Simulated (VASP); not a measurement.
Geometry relaxation of Se (part 1 of 2)

- system: Se (Im-3m, 1 atom in the cell)
- method: Kohn-Sham DFT of a periodic cell, PBEsol with D3(BJ), VASP PAW PBE potentials, recommended, no spin polarisation (VASP 6.6.1)

The structure derives from an entry of the Crystallography Open Database.

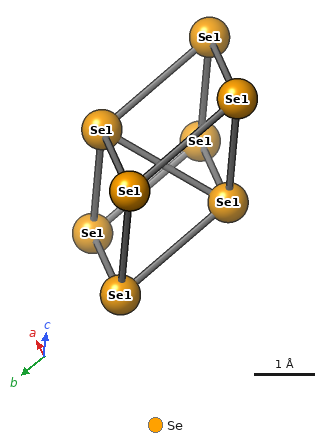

The starting structure (ball-and-stick view of the cell of the calculation, seen at an oblique angle; atoms are numbered from 1 in the order of the input). Near neighbours in the crystal (not all of them lie inside the picture): Se has 8 Se at 2.47 Å.

### INCAR
```
SYSTEM = Se
PREC = Accurate ; ENCUT = 520
EDIFF = 1E-7 ; ISMEAR = 0
SIGMA = 0.1 ; LREAL = .FALSE.
LASPH = .TRUE. ; NELM = 60
ALGO = Normal ; ISIF = 3
LWAVE = .FALSE. ; LCHARG = .FALSE.
GGA = PS ; IVDW = 12
IBRION = 2 ; NSW = 80
EDIFFG = -0.002 ; PSTRESS = 750.0
```

### KPOINTS
```
regular mesh
0
G
  21 21 21
  0 0 0
```

### POSCAR
```
Se                                      
1.0
    2.0178876992      1.1650283723      0.8239669879
   -2.0178876992      1.1650283723      0.8239669879
    0.0000000000     -2.3300567447      0.8239669879
  Se            
     1
Direct
     0.0000000000000000    0.0000000000000000    0.0000000000000000
```

Launch command:
```bash
cat potpaw_PBE.64/Se/POTCAR > POTCAR
mpirun -np 1 vasp_std > vasp.out
```

### OSZICAR
```
N       E                     dE             d eps       ncg     rms          rms(c)
DAV:   1     0.104600006111E+02    0.10460E+02   -0.34381E+03 12810   0.788E+02
DAV:   2    -0.129248817612E+01   -0.11752E+02   -0.11285E+02 17598   0.855E+01
DAV:   3    -0.138853676449E+01   -0.96049E-01   -0.95631E-01 14770   0.872E+00
DAV:   4    -0.138857401559E+01   -0.37251E-04   -0.37249E-04 19369   0.180E-01
DAV:   5    -0.138857401938E+01   -0.37878E-08   -0.43339E-08 14924   0.118E-03    0.998E+00
DAV:   6    -0.137263364736E+01    0.15940E-01   -0.19008E-03 15512   0.367E-01    0.602E+00
DAV:   7    -0.136420534938E+01    0.84283E-02   -0.33960E-03 15302   0.524E-01    0.573E-02
DAV:   8    -0.136416564987E+01    0.39700E-04   -0.51456E-05 15911   0.551E-02    0.142E-02
DAV:   9    -0.136416361547E+01    0.20344E-05   -0.44362E-06 17605   0.155E-02    0.396E-03
DAV:  10    -0.136416341100E+01    0.20447E-06   -0.35555E-08 13132   0.215E-03    0.875E-04
DAV:  11    -0.136416341346E+01   -0.24582E-08   -0.46002E-09  8106   0.496E-04
   1 F= 0.34185756E+01 E0= 0.34194355E+01  d E =0.341858E+01
       N       E                     dE             d eps       ncg     rms          rms(c)
DAV:   1    -0.593721356970E+01   -0.45731E+01   -0.72781E+01 12565   0.487E+01    0.771E+00
DAV:   2    -0.406804895315E+01    0.18692E+01   -0.19863E+00 14455   0.113E+01    0.544E+00
DAV:   3    -0.338781035565E+01    0.68024E+00   -0.18632E+00 12866   0.847E+00    0.252E+00
DAV:   4    -0.338834730276E+01   -0.53695E-03   -0.51587E-03 17031   0.738E-01    0.874E-01
DAV:   5    -0.338845506908E+01   -0.10777E-03   -0.85913E-04 15533   0.199E-01    0.983E-02
DAV:   6    -0.338844813876E+01    0.69303E-05   -0.10666E-05 16695   0.344E-02    0.980E-03
DAV:   7    -0.338844846634E+01   -0.32758E-06   -0.12817E-07 16632   0.325E-03    0.227E-03
DAV:   8    -0.338844837060E+01    0.95746E-07   -0.20663E-09 10122   0.499E-04
   2 F= 0.50367562E+01 E0= 0.50390905E+01  d E =0.161818E+01
       N       E                     dE             d eps       ncg     rms          rms(c)
DAV:   1    -0.391640651287E+01   -0.52796E+00   -0.53839E+01 13496   0.566E+01    0.102E+01
DAV:   2    -0.282528526979E+01    0.10911E+01   -0.76370E-01 14014   0.707E+00    0.403E+00
DAV:   3    -0.238350850287E+01    0.44178E+00   -0.93649E-01 13188   0.641E+00    0.144E+00
DAV:   4    -0.238414817730E+01   -0.63967E-03   -0.44878E-03 15715   0.632E-01    0.589E-01
DAV:   5    -0.238451113843E+01   -0.36296E-03   -0.82073E-04 14028   0.235E-01    0.552E-02
DAV:   6    -0.238451056425E+01    0.57418E-06   -0.94192E-06 17010   0.338E-02    0.381E-02
DAV:   7    -0.238450770602E+01    0.28582E-05   -0.65412E-07 15106   0.964E-03    0.583E-03
DAV:   8    -0.238450779610E+01   -0.90083E-07   -0.16360E-08  8036   0.122E-03
   3 F= 0.32315567E+01 E0= 0.32327170E+01  d E =-.187019E+00
       N       E                     dE             d eps       ncg     rms          rms(c)
DAV:   1    -0.227304815554E+01    0.11146E+00   -0.11232E-01 13034   0.235E+00    0.426E-01
DAV:   2    -0.227067420563E+01    0.23739E-02   -0.18533E-03 13573   0.392E-01    0.233E-01
DAV:   3    -0.226971861022E+01    0.95560E-03   -0.22641E-03 13027   0.320E-01    0.477E-02
DAV:   4    -0.226972253173E+01   -0.39215E-05   -0.71143E-06 13916   0.329E-02    0.951E-03
DAV:   5    -0.226972259897E+01   -0.67230E-07   -0.97114E-07 17136   0.700E-03
   4 F= 0.32256418E+01 E0= 0.32267632E+01  d E =-.192934E+00
       N       E                     dE             d eps       ncg     rms          rms(c)
DAV:   1    -0.225520306592E+01    0.14519E-01   -0.16621E-03 12992   0.285E-01    0.518E-02
DAV:   2    -0.225516858980E+01    0.34476E-04   -0.27455E-05 13650   0.480E-02    0.287E-02
DAV:   3    -0.225515514191E+01    0.13448E-04   -0.33479E-05 13076   0.390E-02    0.591E-03
DAV:   4    -0.225515519769E+01   -0.55777E-07   -0.10449E-07 13657   0.400E-03
   5 F= 0.32255814E+01 E0= 0.32266963E+01  d E =-.192994E+00
       N       E                     dE             d eps       ncg     rms          rms(c)
DAV:   1    -0.225516086933E+01   -0.57274E-05   -0.14560E-07 10444   0.253E-03    0.227E-04
DAV:   2    -0.225516087822E+01   -0.88908E-08   -0.43591E-09  6559   0.644E-04
   6 F= 0.32255831E+01 E0= 0.32266980E+01  d E =0.170913E-05
       N       E                     dE             d eps       ncg     rms          rms(c)
DAV:   1    -0.225517787458E+01   -0.17005E-04   -0.11088E-06 15477   0.679E-03    0.565E-04
DAV:   2    -0.225517790826E+01   -0.33682E-07   -0.22491E-08  7693   0.135E-03
   7 F= 0.32255882E+01 E0= 0.32267031E+01  d E =0.684407E-05
       N       E                     dE             d eps       ncg     rms          rms(c)
DAV:   1    -0.225518245408E+01   -0.45795E-05   -0.85375E-09  6629   0.650E-04    0.451E-05
DAV:   2    -0.225518245900E+01   -0.49183E-08   -0.39201E-10  6468   0.198E-04
   8 F= 0.32255882E+01 E0= 0.32267030E+01  d E =-.572924E-07
       N       E                     dE             d eps       ncg     rms          rms(c)
DAV:   1    -0.225519594431E+01   -0.13490E-04   -0.12962E-09  6419   0.254E-04    0.430E-05
DAV:   2    -0.225519594527E+01   -0.95315E-09   -0.36170E-11  6356   0.588E-05
   9 F= 0.32255882E+01 E0= 0.32267030E+01  d E =-.631995E-07
       N       E                     dE             d eps       ncg     rms          rms(c)
DAV:   1    -0.225522290148E+01   -0.26957E-04   -0.48566E-09  6356   0.491E-04    0.879E-05
DAV:   2    -0.225522290075E+01    0.72720E-09   -0.14082E-10  6356   0.114E-04
  10 F= 0.32255882E+01 E0= 0.32267030E+01  d E =-.579339E-07
       N       E                     dE             d eps       ncg     rms          rms(c)
DAV:   1    -0.225527680892E+01   -0.53907E-04   -0.19395E-08  6328   0.981E-04    0.176E-04
DAV:   2    -0.225527680715E+01    0.17640E-08   -0.55955E-10  6349   0.228E-04
  11 F= 0.32255882E+01 E0= 0.32267031E+01  d E =-.426702E-07
       N       E                     dE             d eps       ncg     rms          rms(c)
DAV:   1    -0.225538462512E+01   -0.10782E-03   -0.77577E-08  6342   0.196E-03    0.353E-04
DAV:   2    -0.225538462040E+01    0.47257E-08   -0.22421E-09  6370   0.456E-04
  12 F= 0.32255882E+01 E0= 0.32267032E+01  d E =-.119471E-07
       N       E                     dE             d eps       ncg     rms          rms(c)
DAV:   1    -0.225560023828E+01   -0.21561E-03   -0.31409E-07 13083   0.392E-03    0.777E-04
DAV:   2    -0.225560022261E+01    0.15663E-07   -0.59040E-09  6405   0.692E-04
  13 F= 0.32255883E+01 E0= 0.32267034E+01  d E =0.763530E-07
       N       E                     dE             d eps       ncg     rms          rms(c)
DAV:   1    -0.225603139333E+01   -0.43116E-03   -0.12542E-06 13293   0.784E-03    0.153E-03
DAV:   2    -0.225603134756E+01    0.45763E-07   -0.23602E-08  6482   0.139E-03
  14 F= 0.32255886E+01 E0= 0.32267038E+01  d E =0.342721E-06
       N       E                     dE             d eps       ncg     rms          rms(c)
DAV:   1    -0.225689342970E+01   -0.86204E-03   -0.50151E-06 13132   0.157E-02    0.305E-03
DAV:   2    -0.225689327994E+01    0.14976E-06   -0.94650E-08  8344   0.278E-03    0.172E-03
DAV:   3    -0.225689319539E+01    0.84556E-07   -0.11794E-07  6538   0.236E-03
  15 F= 0.32255895E+01 E0= 0.32267052E+01  d E =0.131870E-05
```

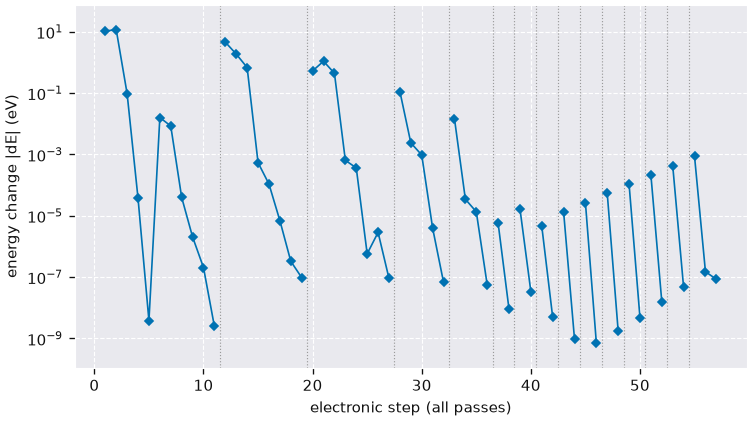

Convergence of the self-consistent field: energy change |dE| against the electronic step. Each stretch between dotted lines is the SCF of one geometry step of a relaxation. The 15 ionic steps take 2 to 11 electronic steps each. The density is held fixed in the first few steps, and dE rises again when its update begins.

### Parts of OUTCAR
```
SYSTEM = Se
   PREC = Accurate
   ENCUT = 520
   EDIFF = 1E-7
   ISMEAR = 0
   LREAL = .FALSE.
   LASPH = .TRUE.
   NELM = 60
   ISIF = 3
   GGA = PS
   IVDW = 12
   IBRION = 2
   NSW = 80
   EDIFFG = -0.002
   PSTRESS = 750.0
 IVDW          = 12
 VDW_S6        =  1.00000000  s6, scaling of the dipole-dipole dispersion
 VDW_S8        =  2.94910002  s8, scaling of the dipole-quadrupole dispersion
 VDW_A1        =  0.44659999  a1, scaling of the critical radii
 VDW_A2        =  6.17420006  a2, offset of the critical radii
 VDW_RADIUS    = 50.20216178  two-body interaction cutoff (in Angstroms)
 VDW_CNRADIUS  = 21.16708996  CN, coordination number cutoff (in Angstroms)

 ion  position               nearest neighbor table
   1  0.000  0.000  0.000-

  LATTYP: Found a trigonal (rhomboedric) cell.
 ALAT       =     2.4714537163
 COS(alpha) =    -0.3332727967

  Lattice vectors:

 A1 = (   2.0178876992,   1.1650283723,   0.8239669879)
 A2 = (  -2.0178876992,   1.1650283723,   0.8239669879)
 A3 = (   0.0000000000,  -2.3300567447,   0.8239669879)

Analysis of symmetry for initial positions (statically):
=====================================================================
 Subroutine PRICEL returns:
 Original cell was already a primitive cell.

 Routine SETGRP: Setting up the symmetry group for a
 trigonal (rhombohedral) supercell.

 Subroutine GETGRP returns: Found 12 space group operations
 (whereof 12 operations were pure point group operations)
 out of a pool of 12 trial point group operations.

The static configuration has the point symmetry D_3d.

Analysis of symmetry for dynamics (positions and initial velocities):
=====================================================================
 Subroutine PRICEL returns:
 Original cell was already a primitive cell.

 Routine SETGRP: Setting up the symmetry group for a
 trigonal (rhombohedral) supercell.

 Subroutine GETGRP returns: Found 12 space group operations
 (whereof 12 operations were pure point group operations)
 out of a pool of 12 trial point group operations.

The dynamic configuration has the point symmetry D_3d.

 Subroutine INISYM returns: Found 12 space group operations
 (whereof 12 operations are pure point group operations),
 and found     1 'primitive' translations

----------------------------------------------------------------------------------------

                                     Primitive cell

  volume of cell :      11.6224

  direct lattice vectors                    reciprocal lattice vectors
     2.017887699  1.165028372  0.823966988     0.247783858  0.143058032  0.404546952
    -2.017887699  1.165028372  0.823966988    -0.247783858  0.143058032  0.404546952
     0.000000000 -2.330056745  0.823966988     0.000000000 -0.286116065  0.404546952

  length of vectors
     2.471453716  2.471453716  2.471454234     0.495500431  0.495500431  0.495500392

  position of ions in fractional coordinates (direct lattice)
     0.000000000  0.000000000  0.000000000

  ion indices of the primitive-cell ions
   primitive index   ion index
                 1           1

----------------------------------------------------------------------------------------

 KPOINTS: regular mesh

Automatic generation of k-mesh.
 Grid dimensions read from file:
 generate k-points for:   21   21   21

 Generating k-lattice:

  Cartesian coordinates                     Fractional coordinates (reciprocal lattice)
     0.011799231  0.006812287  0.019264141     0.047619048  0.000000000  0.000000000
    -0.011799231  0.006812287  0.019264141     0.000000000  0.047619048  0.000000000
     0.000000000 -0.013624575  0.019264141     0.000000000  0.000000000  0.047619048

  Length of vectors
     0.023595259  0.023595259  0.023595257

  Shift w.r.t. Gamma in fractional coordinates (k-lattice)
     0.000000000  0.000000000  0.000000000

 Subroutine IBZKPT returns following result:
 ===========================================

 Found    891 irreducible k-points:

 Following reciprocal coordinates:
            Coordinates               Weight
  0.000000  0.000000  0.000000      1.000000
  0.047619 -0.000000 -0.000000      6.000000
  0.095238 -0.000000 -0.000000      6.000000
  0.142857 -0.000000  0.000000      6.000000
  0.190476 -0.000000 -0.000000      6.000000
  0.238095 -0.000000  0.000000      6.000000
  0.285714 -0.000000 -0.000000      6.000000
  0.333333 -0.000000  0.000000      6.000000
  0.380952 -0.000000 -0.000000      6.000000
  0.428571 -0.000000 -0.000000      6.000000
  0.476190 -0.000000 -0.000000      6.000000
  0.047619  0.047619 -0.000000      6.000000
  0.095238  0.047619  0.000000     12.000000
  0.142857  0.047619 -0.000000     12.000000
  0.190476  0.047619  0.000000     12.000000
  0.238095  0.047619  0.000000     12.000000
  0.285714  0.047619 -0.000000     12.000000
  0.333333  0.047619  0.000000     12.000000
  0.380952  0.047619 -0.000000     12.000000
  0.428571  0.047619  0.000000     12.000000
  0.476190  0.047619 -0.000000     12.000000
 -0.476190  0.047619 -0.000000     12.000000
 -0.428571  0.047619  0.000000     12.000000
 -0.380952  0.047619 -0.000000     12.000000
 [... further k-points ...]
   k-points           NKPTS =    891   k-points in BZ     NKDIM =    891   number of bands    NBANDS=      7
   number of dos      NEDOS =    301   number of ions     NIONS =      1
   total plane-waves  NPLWV =   5832
   dimension x,y,z NGX =    18 NGY =   18 NGZ =   18
   dimension x,y,z NGXF=    36 NGYF=   36 NGZF=   36
   ions per type =               1
   NGX,Y,Z   is equivalent  to a cutoff of  12.11, 12.11, 12.11 a.u.
   NGXF,Y,Z  is equivalent  to a cutoff of  24.22, 24.22, 24.22 a.u.
 SYSTEM =  Se
   PREC   = accura    normal or accurate (medium, high low for compatibility)
   ISTART =      0    job   : 0-new  1-cont  2-samecut
   ICHARG =      2    charge: 1-file 2-atom 10-const
   ISPIN  =      1    spin polarized calculation?
   LNONCOLLINEAR =      F non collinear calculations
   LSORBIT =      F    spin-orbit coupling
   LASPH  =      T    aspherical Exc in radial PAW
   ENCUT  =  520.0 eV  38.22 Ry    6.18 a.u.   4.60  4.60  4.60*2*pi/ulx,y,z
   NELM   =     60;   NELMIN=  2; NELMDL= -5     # of ELM steps
   EDIFF  = 0.1E-06   stopping-criterion for ELM
   LREAL  =      F    real-space projection
   EDIFFG = -.2E-02   stopping-criterion for IOM
   NSW    =     80    number of steps for IOM
   IBRION =      2    ionic relax: 0-MD 1-quasi-New 2-CG
   NFREE  =      1    steps in history (QN), initial steepest desc. (CG)
   ISIF   =      3    stress and relaxation
   ISYM   =      2    0-nonsym 1-usesym 2-fastsym
   POTIM  = 0.5000    time-step for ionic-motion
   TEBEG  =    0.0;   TEEND  =   0.0 temperature during run
   PSTRESS=  750.0 pullay stress
   NELECT =       6.0000    total number of electrons
   NUPDOWN=      -1.0000    fix difference up-down
   EMIN   =  10.00;   EMAX   =-10.00  energy-range for DOS
   EFERMI =   0.00;   METHOD = LEGACY
   ISMEAR =     0;   SIGMA  =   0.10  broadening in eV -4-tet -1-fermi 0-gaus
   EFERMI_NEDOS =   21; number of points for ismear=-14 and -15
   IALGO  =     38    algorithm
   IMIX   =      4    mixing-type and parameters
     AMIX     =   0.40;   BMIX     =  1.00
     AMIX_MAG =   1.60;   BMIX_MAG =  1.00
  volume/ion in A,a.u.               =      11.62        78.43
  Fermi-wavevector in a.u.,A,eV,Ry     =   1.313289  2.481757 23.466359  1.724729
  Thomas-Fermi vector in A             =   2.443622
   LORBIT       =      0    0 simple, 1 ext, 2 COOP (PROOUT), +10 PAW based schemes
   GGA     = PS    functional components
   LHFCALC =     F    Hartree Fock is set to
   AEXX    =    0.0000 exact exchange contribution
   IVDW    =    12    specifies the selected vdW correction
   LEPSILON=     F    determine dielectric tensor
   LRPA    =     F    only Hartree local field effects (RPA)
 conjugate gradient relaxation of ions
 non-spin polarized calculation
 Gauss-broadening in eV      SIGMA  =   0.10
  energy-cutoff  :      520.00
  volume of cell :       11.62
 maximum number of plane-waves:       329
   NGX =  9   NGY =  9   NGZ =  9

--------------------------------------- Ionic step        1  -------------------------------------------

 number of electron       5.9999997 magnetization

 Free energy of the ion-electron system (eV)
  ---------------------------------------------------
  ext. energy  EPLUGINS =         0.00000000
  ---------------------------------------------------
  free energy    TOTEN  =        -1.36416341 eV

  energy without entropy =       -1.36244374  energy(sigma->0) =       -1.36330358

------------------------ aborting loop because EDIFF is reached ----------------------------------------

 Edisp (eV)   -0.65784

 E8    (eV) :    -0.4163

  FORCE on cell =-STRESS in cart. coord.  units (eV):
  Direction    XX          YY          ZZ          XY          YZ          ZX
  --------------------------------------------------------------------------------------
  -------------------------------------------------------------------------------------
  Total       9.06795     9.06796     9.06665     0.00000    -0.00000     0.00000
  in kB    1250.04408  1250.04486  1249.86472     0.00000    -0.00000     0.00000
  external pressure =      499.98 kB  Pullay stress =      750.00 kB

 VOLUME and BASIS-vectors are now :
 -----------------------------------------------------------------------------
  energy-cutoff  :      520.00
  volume of cell :       11.62
      direct lattice vectors                 reciprocal lattice vectors
     2.017887699  1.165028372  0.823966988     0.247783858  0.143058032  0.404546952
    -2.017887699  1.165028372  0.823966988    -0.247783858  0.143058032  0.404546952
     0.000000000 -2.330056745  0.823966988     0.000000000 -0.286116065  0.404546952

 POSITION                                       TOTAL-FORCE (eV/Angst)
 -----------------------------------------------------------------------------------
      0.00000      0.00000      0.00000        -0.000000      0.000000      0.000000
 -----------------------------------------------------------------------------------
    total drift:                               -0.000000      0.000000      0.000000

  FREE ENERGIE OF THE ION-ELECTRON SYSTEM (eV)
  ---------------------------------------------------
  free  energy   TOTEN  =        -2.0220048475 eV

  energy  without entropy=       -2.0202851726  energy(sigma->0) =       -2.02114501

  enthalpy is  TOTEN    =         3.4185756254 eV   P V=        5.4405804729
```

Timing: the PBEsol+D3(BJ) cell relaxation behind this took 2.3 min (wall time) on one MPI rank of Intel Xeon Platinum 8488C (Sapphire Rapids). The host was shared, so the time is rough.
